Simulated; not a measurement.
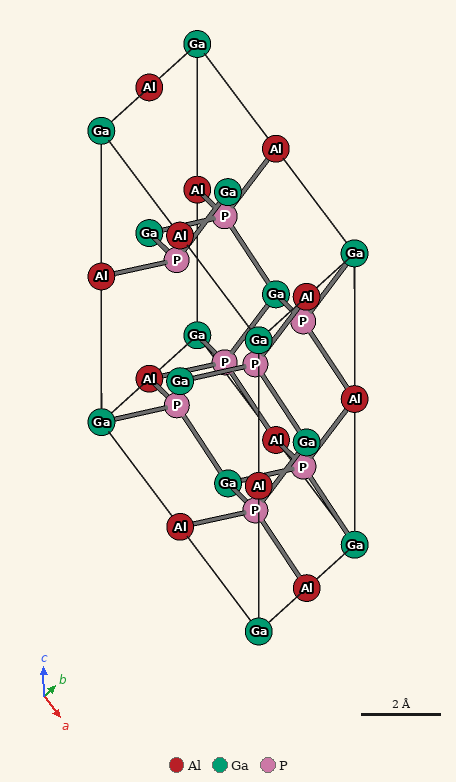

*The structure as given in the input (ball-and-stick view of the cell of the calculation, seen slightly off an axis). An atom can appear more than once, as a periodic image.*

Geometry relaxation, with input and output: Al₃Ga₄P₈ (part 1 of 2)

- system: Al₃Ga₄P₈ (defect cell, 15 atoms in the cell)
- method: DFT PBE, scalar-relativistic, plane waves, PAW, spin-polarised

The structure derives from a Materials Project entry. It belongs to a series of runs on one base structure; here: Al vacancy (site c), charge +0, atoms relaxed at the host's cell.

The program's output:
```
Engine: dft, x86_64-unknown-linux-gnu
Pseudopotentials: kind: paw
Pseudopotential: Al, paw, valence charge 3, recommended cutoff 420 eV (normal), Al.paw
Pseudopotential: Ga, paw, valence charge 13, recommended cutoff 420 eV (normal), Ga.paw
Pseudopotential: P, paw, valence charge 5, recommended cutoff 420 eV (normal), P.paw
Functional definition: PBE
  parameter kappa = 0.804
  parameter beta = 0.06672455060314922
  exchange = pbe_x(kappa = kappa, mu = beta*pi^2/3)
  correlation = pbe_c(beta = beta)
Crystal: 15 atoms, lattice volume = 334.068 Å³
Basis set: ecut = 420 eV, 6463 PW (Γ), exchange–correlation on 108×108×108 points (8 copies of the dense FFT grid, shifted against one another)
Bands: 66, of which v1, the nominal top of the filled ones, is band 51 counted from 1 (50 counted from 0)
Symmetry: 8 space group operations
Space group: I-4m2 (ITA 119), of the structure as read, at distance tolerance 6.9e-5 Å
Magnetic group: BNS 119.315 (UNI 975), of the structure as read, at distance tolerance 6.9e-5 Å
k-points: 11 of 64 (time reversal used)
Non-local potential: Al, projectors of the file, l = 0: 2, l = 1: 2, l = 2: 1
Non-local potential: Ga, projectors of the file, l = 0: 2, l = 1: 2, l = 2: 3, l = 3: 1
Non-local potential: P, projectors of the file, l = 0: 2, l = 1: 2, l = 2: 2
PAW form: soft (Blöchl's): semilocal exchange-correlation on the pseudo side does not see the compensation charge
PAW one-centre angular grid: Al, 110 points (default); XC on 64 Gauss nodes
PAW one-centre angular grid: Ga, 590 points (default); XC on 64 Gauss nodes
PAW one-centre angular grid: P, 110 points (default); XC on 64 Gauss nodes
Initial density: superposition of atomic densities (chi_scale 0.1, normalization cell)
Starting moments: Σ|m| = 1 μB on 4 of 15 sites
Initial wavefunctions: pseudopotential atomic-orbital guess
Functional: x = pbe(κ = 0.804, μ = 0.2195149727645171), c = pbe(β = 0.06672455060314922)
SCF iter   1: F=—  HF=-22795.587023 eV  |F-HF|=—  |Δ(HF+E_count)|=         —  Δρ=2.11e-2 (↑2.03e-2 ↓2.11e-2)  dr2=6.93e0  dr2_m=9.93e-3  M=0.812 μB ∫|m|=0.853 μB  β_m=0.30  ethr=3.10e-3  ⟨swp⟩=8.6  Hψ=6701  notcnv=0  defer=33
preconditioner: auto → Kerker (q_TF=auto, 2.235 Å⁻¹)  [metal: Δε(μ)=0.007 eV  Ē_g=11.642 eV  σ=0.010 eV  W_gap=0.40  n_scr=58 (ndim 8)  ℏωp=20.4 eV  f_vac=0.000  D(μ)=14.64/eV (n_scr^D=136)]
spin=Collinear: Kerker preconditioning applied to the charge; magnetization (m = ρ↑ − ρ↓) channel mixes plain (no charge-response kernel on spin).
SCF iter   2: F=—  HF=-22794.702845 eV  |F-HF|=—  |Δ(HF+E_count)|=   8.84e-1  Δρ=1.60e-2 (↑1.53e-2 ↓1.60e-2)  dr2=3.81e0  dr2_m=5.71e-3  M=0.812 μB ∫|m|=0.849 μB  β_m=0.30  ethr=3.10e-3  ⟨swp⟩=2.0  Hψ=1780  notcnv=0  defer=184
SCF iter   3: F=—  HF=-22793.848376 eV  |F-HF|=—  |Δ(HF+E_count)|=   8.54e-1  Δρ=3.79e-3 (↑3.79e-3 ↓3.59e-3)  dr2=1.86e-1  dr2_m=3.65e-3  M=0.812 μB ∫|m|=0.849 μB  β_m=0.30  ethr=3.10e-3  ⟨swp⟩=3.0  Hψ=2166  notcnv=0  defer=184
SCF iter   4: F=—  HF=-22793.829499 eV  |F-HF|=—  |Δ(HF+E_count)|=   1.89e-2  Δρ=2.23e-3 (↑2.23e-3 ↓2.06e-3)  dr2=5.90e-2  dr2_m=2.25e-3  M=0.812 μB ∫|m|=0.850 μB  β_m=0.30  ethr=1.84e-4  ⟨swp⟩=2.8  Hψ=2965  notcnv=0  defer=194
SCF iter   5: F=—  HF=-22793.846218 eV  |F-HF|=—  |Δ(HF+E_count)|=   1.67e-2  Δρ=1.39e-3 (↑1.39e-3 ↓1.10e-3)  dr2=1.47e-2  dr2_m=1.38e-3  M=0.812 μB ∫|m|=0.851 μB  β_m=0.30  ethr=5.84e-5  ⟨swp⟩=3.0  Hψ=2074  notcnv=0  defer=194
SCF iter   6: F=—  HF=-22793.854616 eV  |F-HF|=—  |Δ(HF+E_count)|=   8.40e-3  Δρ=8.61e-4 (↑8.61e-4 ↓7.60e-4)  dr2=5.64e-3  dr2_m=8.45e-4  M=0.812 μB ∫|m|=0.853 μB  β_m=0.30  ethr=1.46e-5  ⟨swp⟩=3.0  Hψ=2626  notcnv=0  defer=194
Mixer restart at iter 6: flushing history
spin-set hold released at iteration 6 (site moments contracting): the magnetisation degrees of freedom join the quasi-Newton model from the next iteration; the mixer history was flushed
SCF iter   7: F=—  HF=-22793.855748 eV  |F-HF|=—  |Δ(HF+E_count)|=   1.13e-3  Δρ=6.69e-4 (↑6.69e-4 ↓5.90e-4)  dr2=3.67e-3  dr2_m=5.13e-4  M=0.812 μB ∫|m|=0.854 μB  β_m=0.65  ethr=5.58e-6  ⟨swp⟩=1.8  Hψ=1322  notcnv=0  defer=194
SCF iter   8: F=—  HF=-22793.859305 eV  |F-HF|=—  |Δ(HF+E_count)|=   3.56e-3  Δρ=1.45e-4 (↑1.45e-4 ↓1.35e-4)  dr2=4.14e-4  dr2_m=9.53e-6  M=0.813 μB ∫|m|=0.860 μB  β_m=0.82  ethr=3.63e-6  ⟨swp⟩=3.1  Hψ=2351  notcnv=0  defer=194
SCF iter   9: F=—  HF=-22793.859711 eV  |F-HF|=—  |Δ(HF+E_count)|=   4.07e-4  Δρ=6.37e-5 (↑6.12e-5 ↓6.37e-5)  dr2=7.56e-5  dr2_m=7.99e-7  M=0.813 μB ∫|m|=0.862 μB  β_m=0.74  ethr=4.10e-7  ⟨swp⟩=2.0  Hψ=2536  notcnv=0  defer=194
SCF iter  10: F=—  HF=-22793.859704 eV  |F-HF|=—  |Δ(HF+E_count)|=   7.53e-6  Δρ=3.62e-5 (↑3.62e-5 ↓3.42e-5)  dr2=2.20e-5  dr2_m=1.43e-6  M=0.813 μB ∫|m|=0.862 μB  β_m=0.79  ethr=7.49e-8  ⟨swp⟩=2.0  Hψ=2359  notcnv=0  defer=194
SCF iter  11: F=—  HF=-22793.859708 eV  |F-HF|=—  |Δ(HF+E_count)|=   3.80e-6  Δρ=1.14e-5 (↑1.14e-5 ↓1.14e-5)  dr2=4.13e-6  dr2_m=1.53e-7  M=0.813 μB ∫|m|=0.862 μB  β_m=0.90  ethr=1.55e-8  ⟨swp⟩=21.6  Hψ=15492  notcnv=0
SCF iter  12: F=-22793.859708 eV  HF=-22793.859708 eV  |F-HF|=1.11e-7  |Δ(HF+E_count)|=   7.27e-7  Δρ=3.25e-6 (↑3.13e-6 ↓3.25e-6)  dr2=5.76e-7  dr2_m=2.49e-9  M=0.813 μB ∫|m|=0.862 μB  ethr=4.08e-9  ⟨swp⟩=11.4  Hψ=10689  notcnv=0
SCF 1 converged in 12 iterations: F = -22793.859708 eV  dr2 = 5.76e-7
  greatest PAW one-centre occupation: 0.994 electrons in one spin orbital (limit 2), on the Ga atom at site 3 (counted from 0), in its partial waves of l = 2
relax step   1: F+E_penalty+E_count = -22793.85970832 eV  Δ(F+E_penalty+E_count) = +0.000e0 eV  max|allowed force component| = 4.237e-2 eV/Å  Δτ_max = 0.0000 Å  (12 SCF iters, dr2 threshold 1.56e-5 eV, accepted)
Initial density: handed on by an earlier stage of this run
Starting moments: Σ|m| = 1 μB on 4 of 15 sites; this step starts from the density that it was given
Initial wavefunctions: those handed on with the density
iter 1 solved again at ethr=9.74e-8 eV; its pass at ethr=3.10e-3 eV (dr2=9.83e-5 eV) is discarded
SCF iter   1: F=—  HF=-22793.860183 eV  |F-HF|=—  |Δ(HF+E_count)|=         —  Δρ=7.22e-5 (↑6.56e-5 ↓7.22e-5)  dr2=1.11e-4  dr2_m=6.08e-7  M=0.813 μB ∫|m|=0.862 μB  β_m=0.30  ethr=9.74e-8  ⟨swp⟩=2.8  Hψ=4341  notcnv=0  defer=192
preconditioner: auto → Kerker (q_TF=auto, 2.235 Å⁻¹)  [metal: Δε(μ)=0.015 eV  Ē_g=12.009 eV  σ=0.010 eV  W_gap=0.49  n_scr=58 (ndim 8)  ℏωp=20.4 eV  f_vac=0.000  D(μ)=8.30/eV (n_scr^D=58)]
spin=Collinear: Kerker preconditioning applied to the charge; magnetization (m = ρ↑ − ρ↓) channel mixes plain (no charge-response kernel on spin).
SCF iter   2: F=—  HF=-22793.860172 eV  |F-HF|=—  |Δ(HF+E_count)|=   1.00e-5  Δρ=5.46e-5 (↑4.94e-5 ↓5.46e-5)  dr2=6.72e-5  dr2_m=3.48e-7  M=0.813 μB ∫|m|=0.862 μB  β_m=0.65  ethr=9.74e-8  ⟨swp⟩=1.0  Hψ=1260  notcnv=0  defer=192
SCF iter   3: F=—  HF=-22793.860158 eV  |F-HF|=—  |Δ(HF+E_count)|=   1.43e-5  Δρ=7.20e-6 (↑7.20e-6 ↓7.07e-6)  dr2=8.48e-7  dr2_m=2.19e-9  M=0.813 μB ∫|m|=0.862 μB  β_m=0.82  ethr=6.65e-8  ⟨swp⟩=2.0  Hψ=1745  notcnv=0  defer=192
SCF iter   4: F=—  HF=-22793.860158 eV  |F-HF|=—  |Δ(HF+E_count)|=   4.36e-8  Δρ=3.63e-6 (↑3.60e-6 ↓3.63e-6)  dr2=2.57e-7  dr2_m=2.11e-10  M=0.813 μB ∫|m|=0.862 μB  β_m=0.71  ethr=9.90e-11  ⟨swp⟩=16.4  Hψ=11844  notcnv=0
SCF iter   5: F=-22793.860158 eV  HF=-22793.860158 eV  |F-HF|=3.27e-8  |Δ(HF+E_count)|=   1.09e-7  Δρ=1.41e-6 (↑1.41e-6 ↓1.41e-6)  dr2=9.07e-8  dr2_m=2.36e-11  M=0.813 μB ∫|m|=0.862 μB  ethr=9.90e-11  ⟨swp⟩=8.2  Hψ=9315  notcnv=0
SCF 2 converged in 5 iterations: F = -22793.860158 eV  dr2 = 9.07e-8
  greatest PAW one-centre occupation: 0.994 electrons in one spin orbital (limit 2), on the Ga atom at site 4 (counted from 0), in its partial waves of l = 2
relax step   2: F+E_penalty+E_count = -22793.86015807 eV  Δ(F+E_penalty+E_count) = -4.498e-4 eV  max|allowed force component| = 1.328e-2 eV/Å  Δτ_max = 0.0032 Å  (5 SCF iters, accepted)
```

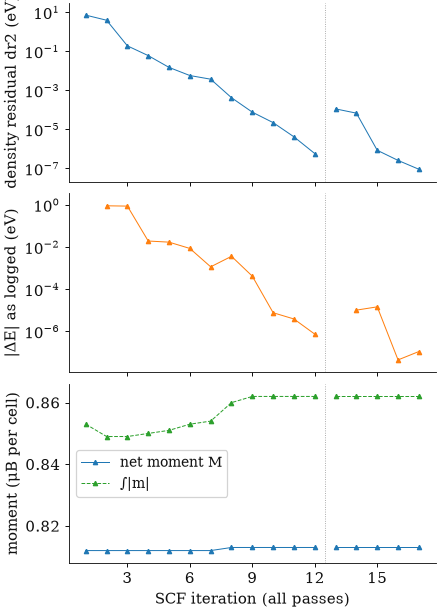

*Convergence of the self-consistent field: density residual dr2, size of the energy change and magnetic moment against the SCF iteration. The dotted lines part the SCF passes of the relaxation: geometry steps, rejected trials and re-solves on a re-selected basis.*

The passes take 12 and 5 iterations. The net moment stays at 0.8 μB per cell.

```
SCF converged after 5 iterations
Magnetization: 0.8125 μB (50.9063 up, 50.0937 down)
Absolute magnetization: 0.8627 μB (∫|ρ↑−ρ↓|, with the PAW one-centre terms)
Spin contamination: 0.0091 ħ² per cell (⟨S²⟩ above its minimum at these occupations)
Per-site moments (μB) at R_I (Å): [(0.00023400103356531935, 0.9825408168593949), (0.0008663224355782694, 0.9822698545361734), (0.0008663224355782155, 0.9822698545361738), (0.001580729505536816, 0.9843889703880206), (0.0015807295055367864, 0.9843889703880206), (0.0015807295055368547, 0.9843889703880206), (0.0015807295055368586, 0.9843889703880212), (0.10643128957947602, 0.9832107636294557), (-0.0022255359495425547, 0.9822698545361734), (-0.0022255359495425273, 0.9822698545361735), (0.10643128957947588, 0.9832107636294556), (0.10643128957947585, 0.9832107636294557), (-0.002225535949542608, 0.9822698545361738), (0.10643128957947591, 0.9832107636294559), (-0.002225535949542539, 0.9822698545361738)]
Free energy (F): -22793.860158 eV
Harris-Foulkes:  -22793.860158 eV  (|F-HF|=3.27e-8)
Internal energy: -22793.859741 eV  (E = F + TS)
E sigma→0 (E₀):  -22793.859950 eV
Entropy (-TS):   -0.000417 eV (-0.028 meV/atom)
Fermi energy:    5.211456 eV
--- Per-component energies (eV) ---
  E_band       = -337.634002
  E_kinetic    = 1080.555368
  E_local      = -10600.381853  (includes V_loc(G=0)·N_el)
  E_nonlocal   = 2002.191085
  E_hartree    = 4846.755646
  E_xc         = -880.096555
  E_vxc        = -794.930830  (∫ρ·V_xc dr)
  E_paw        = -13913.756901  (= ΣΔE_a)
  E_vpaw       = -1718.565854  (= ΣTr[D̂ρ^β])
  E_aug_tail   = -0.000392  (compensation charges beyond the density's cutoff)
  E_ewald      = -5329.126139
  E_smearing   = -0.000417  (= −TS)
  E_closure    = 0.000000  (closes the sum)
  Σ components = -22793.860158   (vs F -22793.860158, Δ=0.00e0)
--- Forces (eV/Å), atoms counted from 1 ---
  atom   1  Al     0.00000000     0.00000000     0.00000000
  atom   2  Al     0.00000000    -0.00000000    -0.01327700
  atom   3  Al     0.00000000     0.00000000     0.01327700
  atom   4  Ga    -0.00535257     0.00535257     0.00000000
  atom   5  Ga     0.00535257    -0.00535257     0.00000000
  atom   6  Ga    -0.00535257    -0.00535257     0.00000000
  atom   7  Ga     0.00535257     0.00535257     0.00000000
  atom   8  P     -0.00572776     0.00000000    -0.01229806
  atom   9  P      0.00320281     0.00000000     0.00169716
  atom  10  P     -0.00320281    -0.00000000     0.00169716
  atom  11  P      0.00572776     0.00000000    -0.01229806
  atom  12  P     -0.00000000     0.00572776     0.01229806
  atom  13  P     -0.00000000    -0.00320281    -0.00169716
  atom  14  P     -0.00000000    -0.00572776     0.01229806
  atom  15  P     -0.00000000     0.00320281    -0.00169716
  max |Σ_I F_I| component: 1.94e-16 eV/Å
--- Band table (eV; the first three rows and the last of 22) ---
  k-point 0 ↑: bands = ["-9.2412", "-9.2306", "-9.2276", "-9.2212", "-9.2157", "-9.1998", "-9.1978", "-9.1774", "-9.1689", "-9.1664", "-9.1638", "-9.1434", "-9.1213", "-9.1108", "-9.1103", "-9.1099", "-9.1054", "-9.1000", "-9.0995", "-9.0918", "-6.3143", "-5.2340", "-5.1640", "-4.7545", "-4.6728", "-4.4599", "-4.1806", "-4.0826", "-0.8202", "-0.5859", "-0.5547", "-0.3291", "0.1994", "0.2405", "1.9579", "2.1791", "2.4429", "2.6968", "2.8115", "2.8544", "3.0369", "3.1479", "3.1842", "3.5411", "3.6358", "3.9747", "4.0113", "4.2692", "4.4202", "4.6758", "5.2113", "5.3569", "7.3456", "7.6965", "7.9875", "8.0200", "8.1147", "8.2535", "8.4354", "8.7900", "8.8756", "9.2517", "9.3217", "9.6919", "9.7985", "10.0322"]
  k-point 1 ↑: bands = ["-9.2367", "-9.2310", "-9.2259", "-9.2215", "-9.2083", "-9.2043", "-9.1918", "-9.1867", "-9.1683", "-9.1674", "-9.1585", "-9.1523", "-9.1160", "-9.1160", "-9.1081", "-9.1080", "-9.1055", "-9.1051", "-9.0959", "-9.0959", "-5.9056", "-5.7619", "-5.1131", "-4.9767", "-4.5299", "-4.3898", "-4.2728", "-4.1945", "-0.5679", "-0.4885", "-0.2958", "0.0018", "0.5542", "1.3079", "1.6904", "1.7059", "1.9529", "2.1817", "2.5064", "2.6675", "2.9141", "3.1696", "3.2553", "3.3610", "3.4253", "3.5254", "3.7481", "4.0050", "4.1650", "4.4098", "5.0536", "5.2510", "7.8112", "8.1415", "8.2342", "8.3402", "8.4495", "8.7308", "8.9986", "9.6296", "9.7184", "9.8211", "10.0078", "10.0795", "10.3008", "10.5553"]
```

Time and hardware: the PBE relaxation behind this (15 atoms in its input) took 28 s of wall time on 4 threads of Intel Xeon at 2.6 GHz (Ice Lake), with a peak memory of 1.1 GiB. The command was `dft run input.yaml --threads 4 --pin off --max-ram 10240MiB --backend cpu --events-out ev --progress --plain --runs-dir out`. The machine was shared, so the time is rough. The program was a development build.
